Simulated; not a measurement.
**MoSe2 (P6_3/mmc): how ε∞ follows the gap**

The empty bands of MoSe2 (P6_3/mmc) are shifted up rigidly by Δ, and ε∞ along x is computed for each shift. x, y and z are the Cartesian axes of the input cell.

Symmetry: P6_3/mmc, No. 194, hexagonal system. Conventional cell: a = 3.288 Å, b = 3.288 Å, c = 12.900 Å, α = 90.00°, β = 90.00°, γ = 120.00°. Mo on site c has 6 Se at 2.49 Å as nearest neighbours. Se on site f is surrounded by 3 Mo at 2.49 Å.

Method: PBE, independent particles, k-mesh 9×9×2 with interpolation inside its cells, Gaussian parameter 0.1 eV.

Launch of the response step: `dft run input.yaml --threads 4 --pin off --max-ram 8192MiB --backend cpu --events-out ev --progress --plain --runs-dir out`. The series took 15.9 min in all, on 4 threads of Intel(R) Xeon(R) Processor @ 2.50GHz (Skylake/Cascade Lake) (shared host).

```
Δ (eV)  ε∞ along x
  0.00      17.278
  0.40      15.489
  0.80           ?
  1.20      12.989
  1.60      12.069
  2.00      11.293
```

With one effective transition at E₀ and fixed dipole strength, ε∞ − 1 = A/(E₀ + Δ), so 1/(ε∞ − 1) is linear in Δ.

Working, on the rows shown:

| x = Δ (eV) | y = 1/(ε∞ − 1) |
| --- | --- |
| 0 | 0.0614326 |
| 0.4 | 0.0690179 |
| 1.2 | 0.0834098 |
| 1.6 | 0.0903424 |
| 2 | 0.0971534 |

Means: x̄ = 1.04, ȳ = 0.080271. Σ(x − x̄)(y − ȳ) = 0.04914, Σ(x − x̄)² = 2.752. Slope = 0.04914 / 2.752 = 0.01786; intercept = ȳ − slope · x̄ = 0.0617. Turned back into ε∞ along x, the line misses the rows shown by at most 0.07.

Q: Predict the last column of the withheld row from the fit.

A: At x = 0.8 the line gives y = 0.075985, that is 14.160. The run gave 14.103, so the interpolation is off by 0.057, 1.0 % of the range in the table.

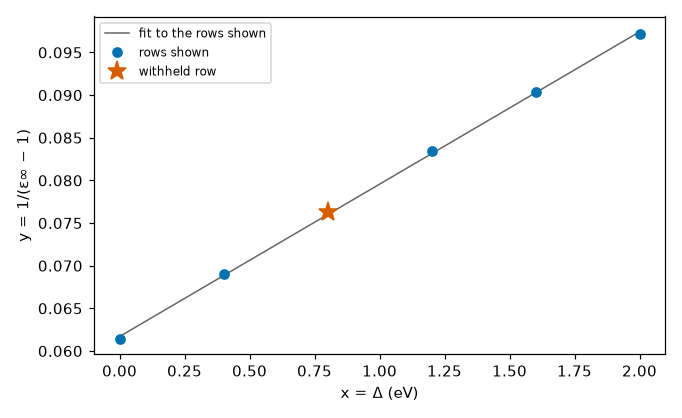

Refitted with all rows, the slope is 0.01783 and the intercept 0.061779. These give E₀ = intercept/slope = 3.5 eV, far above the least direct gap of 1.38 eV: most of the screening comes from transitions well over the edge. Over the first step ε∞ falls by 26 % per eV. The cell comes from an older database entry, whose edges can be off by a per cent or so. Excitons are left out and so are local fields; PBE gaps are as a rule too small. Spin-orbit coupling is left out.

[Logs are printed without paths, hosts, clocks, repeated set-up lines and the standing remarks that a program may print on its own settings, such as how far it seeks lower states.]
